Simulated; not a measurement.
## CaS (Oldhamite): pressure against volume, fitted and tested on a withheld row

The database entry behind the starting cell differs from later determinations by our own check (0.1 to 0.3 % short, probably kX units), so it need not match the best structure at ambient conditions.

System: CaS (Oldhamite), 1 Ca and 1 S in the cell, space group Fm-3m. From the study “CaS (Oldhamite): band edges against volume”.

Method: DFT PBE, scalar-relativistic, plane waves, PAW. Settings shared by all rows: cutoff 420 eV, 8×8×8 k-mesh, Gaussian occupations, smearing width 0.02 eV. A parabola through the 4 points from -2.3 to 5.0 GPa with the conduction minimum at X gives a gap of 2.38 eV and a slope of -38 meV/GPa at zero pressure. Semilocal functionals usually give gaps that are too small, and light masses that are too light along with them. Without spin–orbit coupling the valence top is threefold; the coupling would split off one band and change the heavy-hole masses.

Each row is one run; the cell is scaled evenly and the fractional positions agree within 0.0002.

The table, with one value held back (times on 4 threads of Arm Neoverse V2, shared host):

| volume (Å³/atom) | pressure (GPa) | time |
| --- | --- | --- |
| 19.532 | 14.41 | 0.33 s |
| 20.681 | 8.66 | 0.34 s |
| 21.6 | 5.02 | 0.34 s |
| 22.29 | ? | 0.35 s |
| 22.979 | 0.80 | 0.4 s |
| 23.668 | -0.88 | 0.36 s |
| 24.358 | -2.32 | 0.35 s |

What pressure should the row at volume = 22.29 Å³/atom hold? Fit a suitable law to the other rows.

**Law.** The bulk modulus is B = −dP/d ln V, and it changes with volume, so the pressure is fitted as a parabola in u = ln(V/22.29). In symbols, P = c0 + c1 u + c2 u², with pressure in GPa.

**Fit.** Least squares on 6 rows gives c0 = 2.717, c1 = -69.1466 and c2 = 145.079.

| volume (Å³/atom) | u | computed | fit | computed − fit |
| --- | --- | --- | --- | --- |
| 19.532 | -0.13208 | 14.41 | 14.381 | 0.029 |
| 20.681 | -0.074923 | 8.66 | 8.712 | -0.052 |
| 21.6 | -0.031445 | 5.02 | 5.035 | -0.015 |
| 22.979 | 0.030443 | 0.80 | 0.746 | 0.054 |
| 23.668 | 0.059986 | -0.88 | -0.909 | 0.029 |
| 24.358 | 0.088722 | -2.32 | -2.276 | -0.044 |

At V = 22.29, where u = 0, the slope gives B = −dP/d ln V = 69.1 GPa. The fit crosses zero pressure at u = 0.0432, V = 23.27 Å³/atom.

**Prediction.** At volume = 22.29 Å³/atom, u = 0, so the law predicts 2.717 GPa. The computed value is 2.75 GPa, 0.033 above the prediction. The row lies between fitted rows, so this is an interpolation. The miss is about equal to the rms residual of the fit, 0.040.

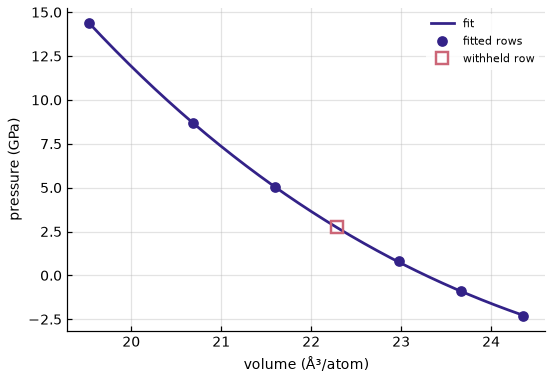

The rows, the fitted law and the withheld row.

[Hosts, paths, dates, database ids (printed as entryN), source tags and the programs' standing remarks are cut or masked in the printed files.]
